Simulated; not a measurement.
**BH2 (doublet): correlated methods under varied settings**

What do other methods and options give for BH2 (doublet) at this geometry, and how long do they take?

The runs use an electronic-structure code, Gaussian basis; the settings change from run to run.

16 further runs of the same task are left out: 6 that didn't finish, 10 set aside as unsound or not needed.

**1. The geometry**

The geometry is a PBE0/def2-TZVPD stationary point (not a proven minimum) of the parent state, kept for this charge and spin.

3 atoms, charge 0, spin multiplicity 2.

Atoms are counted from 1 here; the program's logs count them from 0.

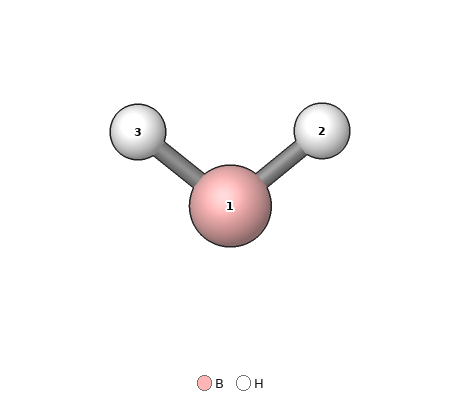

The structure; boron pink, hydrogen white; atoms are numbered from 1 in the order of the file.

**2. CCSD(T) on UHF/6-31G**

File in.yaml:

```yaml
crystal:
  periodic: [false, false, false]
  atoms:
    - {symbol: B, position_ang: [0.000000, -0.123368, 0.000000]}
    - {symbol: H, position_ang: [0.000000, 0.661614, -0.969076]}
    - {symbol: H, position_ang: [0.000000, 0.661614, 0.969076]}
basis:
  gaussian: {orbitals: 6-31G, point_charges: [{charge: -0.50, position_ang: [4.030, -0.293, -0.917]}]}
magnetization: {spin_polarized: true, initial_magnetization: 1}
correlation: {method: ccsd_t, electrons: all}
scf: {omitted_lower_state_checks: [cluster_reference]}
```

Launch:

```
$ dft run in.yaml --threads 1 --pin off --events-out ev --progress --plain --max-ram 2393MiB
```

Log:

```text
Functional definition: HF
  name "HF"
  cite "Fock, Z. Phys. 61, 126 (1930) doi:10.1007/BF01340294"
  parent pbe
  exchange = exact_x
  correlation = 0
these checks for a lower state are left out or cut short: cluster_reference
190 factors; integrals over basis functions are off by at most 2.9e-4 eV
mean field evaluation 1: about -699.3538 eV, gradient 6.8e0 eV
mean field evaluation 2: about -699.3511 eV, gradient 6.8e0 eV
mean field evaluation 4: about -700.0555 eV, gradient 8.8e-1 eV
mean field evaluation 8: about -700.0765 eV, gradient 9.7e-4 eV
mean field -700.07649167 eV, -25.7273365401 hartree, gradient 3.6e-6 eV, S^2 0.752731; 0 other end points of the search recorded, 0 dependent functions left out
reference -700.07649167 eV, -25.7273365401 hartree; 4, 3 occupied and 9, 10 virtual orbitals, 190 factors
second order -1.10863596 eV of doubles, -0.00000000 eV of singles
cycle   1  -1.38572375 eV  change   -2.8e-1 eV  update   4.1e-2
cycle   2  -1.51404139 eV  change   -1.3e-1 eV  update   1.7e-2
cycle   3  -1.52320509 eV  change   -9.2e-3 eV  update   5.3e-3
cycle   4  -1.52472971 eV  change   -1.5e-3 eV  update   1.3e-3
cycle   5  -1.52425599 eV  change    4.7e-4 eV  update   2.9e-4
cycle   6  -1.52442263 eV  change   -1.7e-4 eV  update   9.5e-5
cycle   7  -1.52441581 eV  change    6.8e-6 eV  update   3.7e-5
cycle   8  -1.52440638 eV  change    9.4e-6 eV  update   1.6e-5
cycle   9  -1.52441524 eV  change   -8.9e-6 eV  update   6.0e-6
cycle  10  -1.52441219 eV  change    3.0e-6 eV  update   3.1e-6
perturbative correction -0.01850587 eV, -0.0006800783 hartree
Total energy: -701.61940974 eV, -25.7840377331 hartree
Checks for a lower state left out: cluster_reference
```

It took 0.09 s on 1 thread of Arm Neoverse V2, shared host.

From the report: ⟨S²⟩ of the determinant 0.753 (pure doublet: 0.75); correlation -1.5429 eV; T1 0.006; largest double amplitude 0.05.

**3. CISDT/STO-3G**

File in.yaml:

```yaml
crystal:
  periodic: [false, false, false]
  atoms:
    - {symbol: B, position_ang: [0.000000, -0.123368, 0.000000]}
    - {symbol: H, position_ang: [0.000000, 0.661614, -0.969076]}
    - {symbol: H, position_ang: [0.000000, 0.661614, 0.969076]}
basis:
  gaussian: {orbitals: STO-3G}
magnetization: {spin_polarized: false, initial_magnetization: 1}
correlation: {active_space: {ras: {orbitals: [2, 1, 3], electrons: 5, max_holes: 3, max_particles: 3}, fixed_orbitals: true}}
output: {forces: true}
```

Launched as before.

Log, cut to the lines that bear on the results:

```text
Functional definition: HF
  name "HF"
  cite "Fock, Z. Phys. 61, 126 (1930) doi:10.1007/BF01340294"
  parent pbe
[...]
85 factors; integrals over basis functions are off by at most 1.3e-5 eV
[...]
mean field -690.93612496 eV, -25.3914342591 hartree, gradient 1.7e-6 eV, S^2 0.750000; 0 other end points of the search recorded, 0 dependent functions left out
reference -690.93612496 eV, -25.3914342591 hartree; 4, 3 occupied and 3, 4 virtual orbitals, 85 factors
state -692.08658884 eV, -25.4337130267 hartree
[...]
Total energy: -692.08658884 eV, -25.4337130267 hartree
Atom 0 at     0.000000    -0.123368     0.000000 Å, force    -0.000000     3.587953    -0.000000 eV/Å
Atom 1 at     0.000000     0.661614    -0.969076 Å, force    -0.000000    -1.793977     0.300124 eV/Å
Atom 2 at     0.000000     0.661614     0.969076 Å, force     0.000000    -1.793977    -0.300124 eV/Å
Dipole moment:    -0.000000    -0.088602    -0.000000 e Å
```

Wall time 0.06 s (1 thread of Arm Neoverse V2, shared host).

From the report: 64 determinants.

**4. CCSD on UHF/6-31++G****

File in.yaml:

```yaml
crystal:
  periodic: [false, false, false]
  atoms:
    - {symbol: B, position_ang: [0.000000, -0.123368, 0.000000]}
    - {symbol: H, position_ang: [0.000000, 0.661614, -0.969076]}
    - {symbol: H, position_ang: [0.000000, 0.661614, 0.969076]}
basis:
  gaussian: {orbitals: "6-31++G**"}
magnetization: {spin_polarized: true, initial_magnetization: 1}
correlation: {method: ccsd, electrons: outside_noble_gas, diis_vectors: 1}
```

Launched as before.

Log, cut to the lines that bear on the results:

```text
Functional definition: HF
  name "HF"
  cite "Fock, Z. Phys. 61, 126 (1930) doi:10.1007/BF01340294"
  parent pbe
[...]
279 factors; integrals over basis functions are off by at most 1.0e-3 eV
[...]
mean field -700.40918092 eV, -25.7395626445 hartree, gradient 2.5e-6 eV, S^2 0.752366; 1 other end points of the search recorded, 0 dependent functions left out
determinant -700.40918092 eV, -25.7395626445 hartree, with singles and doubles -702.74112547 eV, -25.8252600260 hartree
determinant -698.08926936 eV, -25.6543074672 hartree, with singles and doubles -700.62952731 eV, -25.7476602248 hartree
1 core orbitals not correlated: weight in the atoms' cores, before any rotation towards them, 1.000 or more for the frozen orbitals, at most 0.000 for the correlated occupied ones
reference -700.40918092 eV, -25.7395626445 hartree; 3, 2 occupied and 27, 28 virtual orbitals, 279 factors
second order -1.83438032 eV of doubles, -0.00000000 eV of singles
cycle   1  -2.30975374 eV  change   -1.5e-1 eV  update   1.4e-2
[...]
cycle  10  -2.31876974 eV  change    3.1e-6 eV  update   3.3e-6
Total energy: -702.72795067 eV, -25.8247758609 hartree
```

Run time: 0.33 s. Hardware: 1 thread of Arm Neoverse V2, shared host.

From the report: ⟨S²⟩ of the determinant 0.752 (pure doublet: 0.75); correlation -2.3188 eV; T1 0.010; largest double amplitude 0.04.

**5. MRCISD+Q(1,4)/def2-SVP**

File in.yaml:

```yaml
crystal:
  periodic: [false, false, false]
  atoms:
    - {symbol: B, position_ang: [0.000000, -0.123368, 0.000000]}
    - {symbol: H, position_ang: [0.000000, 0.661614, -0.969076]}
    - {symbol: H, position_ang: [0.000000, 0.661614, 0.969076]}
basis:
  gaussian: {orbitals: def2-SVP}
magnetization: {spin_polarized: false, initial_magnetization: 1}
correlation: {method: fic_mrcisd_q, electrons: valence, active_space: {window: {electrons: 1, orbitals: 4}}}
```

The command is unchanged.

Log, cut to the lines that bear on the results:

```text
Functional definition: HF
  name "HF"
  cite "Fock, Z. Phys. 61, 126 (1930) doi:10.1007/BF01340294"
  parent pbe
[...]
252 factors; integrals over basis functions are off by at most 8.0e-4 eV
[...]
mean field -699.79084031 eV, -25.7168390460 hartree, gradient 2.1e-6 eV, S^2 0.750000; 0 other end points of the search recorded, 0 dependent functions left out
reference -699.79084031 eV, -25.7168390460 hartree; 4, 3 occupied and 20, 21 virtual orbitals, 252 factors
state -699.79084031 eV, -25.7168390460 hartree
contracted CI cycle   1: correlation 0.00000000 eV, 0.0000000000 hartree, residual 1.20e1 eV
contracted CI cycle   2: correlation -2.26919859 eV, -0.0833915102 hartree, residual 1.69e0 eV
contracted CI cycle   3: correlation -2.32273226 eV, -0.0853588363 hartree, residual 3.99e-1 eV
contracted CI cycle   4: correlation -2.32587461 eV, -0.0854743153 hartree, residual 9.84e-2 eV
contracted CI cycle   5: correlation -2.32609356 eV, -0.0854823616 hartree, residual 3.30e-2 eV
contracted CI cycle   6: correlation -2.32611863 eV, -0.0854832830 hartree, residual 1.14e-2 eV
contracted CI cycle   7: correlation -2.32612088 eV, -0.0854833658 hartree, residual 3.07e-3 eV
contracted CI cycle   8: correlation -2.32612105 eV, -0.0854833718 hartree, residual 8.03e-4 eV
state -699.79084031 eV, -25.7168390460 hartree; corrected -702.22810586 eV, -25.8064069031 hartree
WARN: 3 active orbitals are nearly empty or full. The corrections depend on them more than the energy does, and are more stable in an active space without them
Total energy: -702.22810586 eV, -25.8064069031 hartree
```

Wall time 0.39 s (1 thread of Arm Neoverse V2, shared host).

From the report: 2 determinants; active occupations 1.00, 0.00, 0.00, 0.00. The report marks this result as in doubt.

**6. CASSCF(3,4)/STO-3G**

File in.yaml:

```yaml
crystal:
  periodic: [false, false, false]
  atoms:
    - {symbol: B, position_ang: [0.000000, -0.123368, 0.000000]}
    - {symbol: H, position_ang: [0.000000, 0.661614, -0.969076]}
    - {symbol: H, position_ang: [0.000000, 0.661614, 0.969076]}
basis:
  gaussian: {orbitals: STO-3G}
magnetization: {spin_polarized: false, initial_magnetization: 1}
correlation: {active_space: {window: {electrons: 3, orbitals: 4}, states: [{multiplicity: 2, weights: [1, 1, 0.5]}]}}
accuracy: high
```

Launched as before.

Log:

```text
Functional definition: HF
  name "HF"
  cite "Fock, Z. Phys. 61, 126 (1930) doi:10.1007/BF01340294"
  parent pbe
  exchange = exact_x
  correlation = 0
92 factors; integrals over basis functions are off by at most 5.1e-9 eV
mean field evaluation 1: about -689.9449 eV, gradient 9.3e0 eV
mean field evaluation 2: about -689.9506 eV, gradient 9.2e0 eV
mean field evaluation 4: about -690.9365 eV, gradient 3.0e-1 eV
mean field evaluation 8: about -690.9361 eV, gradient 6.4e-5 eV
mean field -690.93614164 eV, -25.3914348720 hartree, gradient 8.5e-8 eV, S^2 0.750000; 0 other end points of the search recorded, 0 dependent functions left out
reference -690.93614164 eV, -25.3914348720 hartree; 4, 3 occupied and 3, 4 virtual orbitals, 92 factors
state -691.37104651 eV, -25.4074173310 hartree
state -688.51498711 eV, -25.3024590842 hartree
state -683.78976565 eV, -25.1288103984 hartree
Total energy: -688.71236658 eV, -25.3097126457 hartree
```

Run time: 0.06 s. Hardware: 1 thread of Arm Neoverse V2, shared host.

From the report: 24 determinants; active occupations (of the averaged states) 1.76, 0.77, 0.43, 0.03.

**7. MRCISD+Q(3,8)/cc-pVDZ**

File in.yaml:

```yaml
crystal:
  periodic: [false, false, false]
  atoms:
    - {symbol: B, position_ang: [0.000000, -0.123368, 0.000000]}
    - {symbol: H, position_ang: [0.000000, 0.661614, -0.969076]}
    - {symbol: H, position_ang: [0.000000, 0.661614, 0.969076]}
basis:
  gaussian: {orbitals: cc-pVDZ}
magnetization: {spin_polarized: false, initial_magnetization: 1}
correlation: {method: fic_mrcisd_q, electrons: valence, active_space: {window: {electrons: 3, orbitals: 8}}}
accuracy: high
scf: {lower_state_search: off}
```

Same command.

Log, cut to the lines that bear on the results:

```text
Functional definition: HF
  name "HF"
  cite "Fock, Z. Phys. 61, 126 (1930) doi:10.1007/BF01340294"
  parent pbe
[...]
466 factors; integrals over basis functions are off by at most 3.4e-9 eV
[...]
mean field -700.38646956 eV, -25.7387280175 hartree, gradient 7.7e-8 eV, S^2 0.750000; 0 other end points of the search recorded, 0 dependent functions left out
reference -700.38646956 eV, -25.7387280175 hartree; 4, 3 occupied and 20, 21 virtual orbitals, 466 factors
state -701.42206415 eV, -25.7767854164 hartree
contracted CI cycle   1: correlation 0.00000000 eV, 0.0000000000 hartree, residual 8.87e0 eV
contracted CI cycle   2: correlation -1.31438022 eV, -0.0483025822 hartree, residual 1.94e0 eV
contracted CI cycle   3: correlation -1.38237708 eV, -0.0508014206 hartree, residual 6.37e-1 eV
contracted CI cycle   4: correlation -1.38950938 eV, -0.0510635278 hartree, residual 2.44e-1 eV
[...]
contracted CI cycle   7: correlation -1.39077159 eV, -0.0511099134 hartree, residual 1.61e-2 eV
contracted CI cycle   8: correlation -1.39077629 eV, -0.0511100858 hartree, residual 5.65e-3 eV
contracted CI cycle   9: correlation -1.39077684 eV, -0.0511101062 hartree, residual 1.92e-3 eV
contracted CI cycle  10: correlation -1.39077690 eV, -0.0511101084 hartree, residual 6.51e-4 eV
contracted CI cycle  11: correlation -1.39077691 eV, -0.0511101086 hartree, residual 2.17e-4 eV
contracted CI cycle  12: correlation -1.39077691 eV, -0.0511101087 hartree, residual 7.76e-5 eV
contracted CI cycle  13: correlation -1.39077691 eV, -0.0511101087 hartree, residual 3.02e-5 eV
contracted CI cycle  14: correlation -1.39077691 eV, -0.0511101087 hartree, residual 1.22e-5 eV
state -701.42206415 eV, -25.7767854164 hartree; corrected -702.85586498 eV, -25.8294766253 hartree
Total energy: -702.85586498 eV, -25.8294766253 hartree
Checks for a lower state left out: stability, starts, cluster_reference, orbital_swaps, neighbouring_geometries, increment
```

Wall time 1.3 s (1 thread of Arm Neoverse V2, shared host).

From the report: 120 determinants; active occupations 1.96, 1.00, 0.02, 0.01, 0.01, 0.00, 0.00, 0.00.

**8. CCSDT/6-31G**

File in.yaml:

```yaml
crystal:
  periodic: [false, false, false]
  atoms:
    - {symbol: B, position_ang: [0.000000, -0.123368, 0.000000]}
    - {symbol: H, position_ang: [0.000000, 0.661614, -0.969076]}
    - {symbol: H, position_ang: [0.000000, 0.661614, 0.969076]}
basis:
  gaussian: {orbitals: 6-31G, point_charges: [{charge: -0.50, position_ang: [3.647, 0.811, -0.042]}]}
magnetization: {spin_polarized: true, initial_magnetization: 1}
hamiltonian: {xc: {name: r2SCAN}}
correlation: {method: ccsdt, electrons: outside_noble_gas}
scf: {omitted_lower_state_checks: [cluster_reference]}
```

Same command.

Log, cut to the lines that bear on the results:

```text
Functional definition: r2SCAN
  name "r2SCAN"
  cite "Furness, Kaplan, Ning, Perdew & Sun, J. Phys. Chem. Lett. 11, 8208 (2020) doi:10.1021/acs.jpclett.0c02405"
  cite "Furness, Kaplan, Ning, Perdew & Sun, J. Phys. Chem. Lett. 11, 9248 (2020) doi:10.1021/acs.jpclett.0c03077"
  parent r2scan
[...]
290 factors; integrals over basis functions are off by at most 7.0e-8 eV
[...]
mean field -704.50457135 eV, -25.8900654666 hartree, gradient 9.6e-6 eV, S^2 0.751714; 0 other end points of the search recorded, 0 dependent functions left out
1 core orbitals not correlated: weight in the atoms' cores, before any rotation towards them, 1.000 or more for the frozen orbitals, at most 0.000 for the correlated occupied ones
reference -700.04878906 eV, -25.7263184880 hartree; 3, 2 occupied and 9, 10 virtual orbitals, 290 factors
second order -1.09622155 eV of doubles, -0.02427853 eV of singles
cycle   1  -1.39623004 eV  change   -2.8e-1 eV  update   4.1e-2
[...]
cycle  13  -1.55608138 eV  change   -1.2e-7 eV  update   4.5e-7
Total energy: -701.60487045 eV, -25.7835034240 hartree
Checks for a lower state left out: cluster_reference
```

Run time: 0.75 s. Hardware: 1 thread of Arm Neoverse V2, shared host.

From the report: ⟨S²⟩ of the determinant 0.752 (pure doublet: 0.75); correlation -1.5561 eV; T1 0.008; largest double amplitude 0.06. The orbitals are Kohn-Sham ones, so correlation energy and T1 don't compare with those on Hartree-Fock orbitals.

**9. CASCI(1,7)/6-31G**

File in.yaml:

```yaml
crystal:
  periodic: [false, false, false]
  atoms:
    - {symbol: B, position_ang: [0.000000, -0.123368, 0.000000]}
    - {symbol: H, position_ang: [0.000000, 0.661614, -0.969076]}
    - {symbol: H, position_ang: [0.000000, 0.661614, 0.969076]}
basis:
  gaussian: {orbitals: 6-31G}
magnetization: {spin_polarized: false, initial_magnetization: 1}
correlation: {active_space: {window: {electrons: 1, orbitals: 7}, fixed_orbitals: true, states: [{multiplicity: 2, weights: [1, 1]}], root: 1}}
accuracy: high
output: {forces: true}
```

Launched as before.

Log, cut to the lines that bear on the results:

```text
Functional definition: HF
  name "HF"
  cite "Fock, Z. Phys. 61, 126 (1930) doi:10.1007/BF01340294"
  parent pbe
[...]
294 factors; integrals over basis functions are off by at most 2.7e-9 eV
[...]
mean field -700.00357933 eV, -25.7246570608 hartree, gradient 8.8e-9 eV, S^2 0.750000; 0 other end points of the search recorded, 0 dependent functions left out
reference -700.00357933 eV, -25.7246570608 hartree; 4, 3 occupied and 9, 10 virtual orbitals, 294 factors
state -700.00357933 eV, -25.7246570608 hartree
state -697.32228845 eV, -25.6261214385 hartree
[...]
Total energy: -697.32228845 eV, -25.6261214385 hartree
Atom 0 at     0.000000    -0.123368     0.000000 Å, force    -0.000000     5.970679    -0.000000 eV/Å
Atom 1 at     0.000000     0.661614    -0.969076 Å, force     0.000000    -2.985340    -0.668004 eV/Å
Atom 2 at     0.000000     0.661614     0.969076 Å, force     0.000000    -2.985340     0.668004 eV/Å
Dipole moment:     0.000000    -0.266743     0.000000 e Å
```

It took 0.12 s on 1 thread of Arm Neoverse V2, shared host.

From the report: 3 determinants; active occupations (of the averaged states) 0.50, 0.50, 0.00, 0.00, 0.00, 0.00, 0.00.

**10. NEVPT2(5,7)/6-31G**

File in.yaml:

```yaml
crystal:
  periodic: [false, false, false]
  atoms:
    - {symbol: B, position_ang: [0.000000, -0.123368, 0.000000]}
    - {symbol: H, position_ang: [0.000000, 0.661614, -0.969076]}
    - {symbol: H, position_ang: [0.000000, 0.661614, 0.969076]}
basis:
  gaussian: {orbitals: 6-31G}
magnetization: {spin_polarized: false, initial_magnetization: 1}
correlation: {method: sc_nevpt2, electrons: all, active_space: {window: {electrons: 5, orbitals: 7}, states: [{multiplicity: 2, weights: [1, 1]}], root: 0}}
accuracy: high
```

Launched as before.

Log:

```text
Functional definition: HF
  name "HF"
  cite "Fock, Z. Phys. 61, 126 (1930) doi:10.1007/BF01340294"
  parent pbe
  exchange = exact_x
  correlation = 0
294 factors; integrals over basis functions are off by at most 2.7e-9 eV
mean field evaluation 1: about -699.2841 eV, gradient 8.2e0 eV
mean field evaluation 2: about -699.2812 eV, gradient 8.2e0 eV
mean field evaluation 4: about -700.0020 eV, gradient 4.2e-1 eV
mean field evaluation 8: about -700.0036 eV, gradient 2.8e-4 eV
mean field -700.00357933 eV, -25.7246570608 hartree, gradient 8.8e-9 eV, S^2 0.750000; 0 other end points of the search recorded, 0 dependent functions left out
reference -700.00357933 eV, -25.7246570608 hartree; 4, 3 occupied and 9, 10 virtual orbitals, 294 factors
state -701.18402309 eV, -25.7680375690 hartree
state -699.07889857 eV, -25.6906756697 hartree
state -701.18402309 eV, -25.7680375690 hartree; corrected -701.47562494 eV, -25.7787537394 hartree
state -699.07889857 eV, -25.6906756697 hartree; corrected -699.41346346 eV, -25.7029707027 hartree
Total energy: -701.47562494 eV, -25.7787537394 hartree
```

Wall time 0.63 s (1 thread of Arm Neoverse V2, shared host).

From the report: 390 determinants; active occupations (of the averaged states) 1.96, 1.96, 0.52, 0.51, 0.03, 0.02, 0.00.

**11. All runs side by side**

Where basis and cores are those of an earlier FCI/6-31++G** run (-702.7758 eV), and the state is the same kind, the miss against it is given. † marks a result that the program doubts.

```csv
level,correlated,functions,energy (eV),from FCI (meV),time
CCSD(T) on UHF/6-31G (beside a point charge),all,13,-701.6194,,0.09 s
CISDT/STO-3G,outside noble gas,7,-692.0866,,0.06 s
CCSD on UHF/6-31++G**,outside noble gas,31,-702.7280,47.9,0.33 s
"MRCISD+Q(1,4)/def2-SVP †",valence,24,-702.2281,,0.39 s
"CASSCF(3,4)/STO-3G (mean of several states)",,7,-688.7124,,0.06 s
"MRCISD+Q(3,8)/cc-pVDZ",valence,24,-702.8559,,1.3 s
"CCSDT/6-31G (beside a point charge, on r2SCAN orbitals)",outside noble gas,13,-701.6049,,0.75 s
"CASCI(1,7)/6-31G (excited root 1 of an average)",,13,-697.3223,,0.12 s
"NEVPT2(5,7)/6-31G (lowest root of an average)",all,13,-701.4756,,0.63 s
```

**12. Results**

| quantity | value |
| --- | --- |
| runs | 9 |
| quickest | CISDT/STO-3G, 0.06 s |
| slowest | MRCISD+Q(3,8)/cc-pVDZ, 1.3 s |

**Reading.** Total energies in different bases, with other cores or another treatment of relativity can't be set against each other. MRCISD+Q(3,8)/cc-pVDZ took 22 times as long as CISDT/STO-3G; the jobs differ in more than the method.
